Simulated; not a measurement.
# SnSe₂: band gap by functional

SnSe₂ (space group P3̄m1, No. 164), with a = 3.811 Å and c = 6.136 Å. Every run used the same cell, in the unnamed code. The run uses the measured cell.

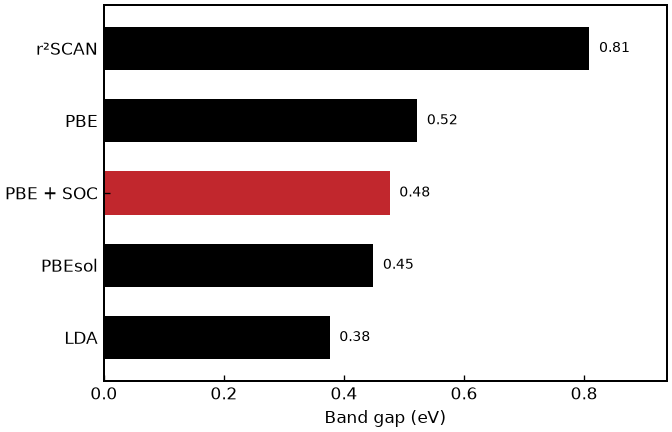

LDA gives the smallest gap, 0.38 eV, and r²SCAN the largest, 0.81 eV. Spin–orbit coupling (SOC) lowers the gap of PBE by 0.05 eV.

Values given without a source come from calculations.

Measured cost of this study's runs, whether or not they are used above (PBEsol, SnSe2, 3 atoms), all on 4 threads of Arm Neoverse V1, shared host:

| program | run | k-mesh | cutoff | dense mesh | runs | wall time |
| --- | --- | --- | --- | --- | --- | --- |
| unnamed code | SCF | 6×6×4 | 420 eV | – | 1 | 1 s |
| unnamed code | relaxation of atoms | 9×9×6 | 420 eV | – | 1 | 12 s |
| unnamed code | SCF, dense-mesh levels and bands, from a saved state | 9×9×6 | 420 eV | 18×18×10 | 1 | 9.1 s |
| unnamed code | SCF and states at listed k-points, from a saved state | 9×9×6 | 420 eV | – | 3 | 2.5 to 6.2 s each |
| BoltzTraP2 | BoltzTraP2 interpolation and integration | – | – | 18×18×10 | 1 | 6.2 s |
| unnamed code | relaxation of atoms and states at listed k-points | 9×9×6 | 420 eV | – | 6 | 8.6 to 18 s each |
| unnamed code | SCF | 9×9×6 | 420 eV | – | 1 | 6 s |
| unnamed code | DFPT phonons | 9×9×6 | 420 eV | – | 1 | 3.4 min |
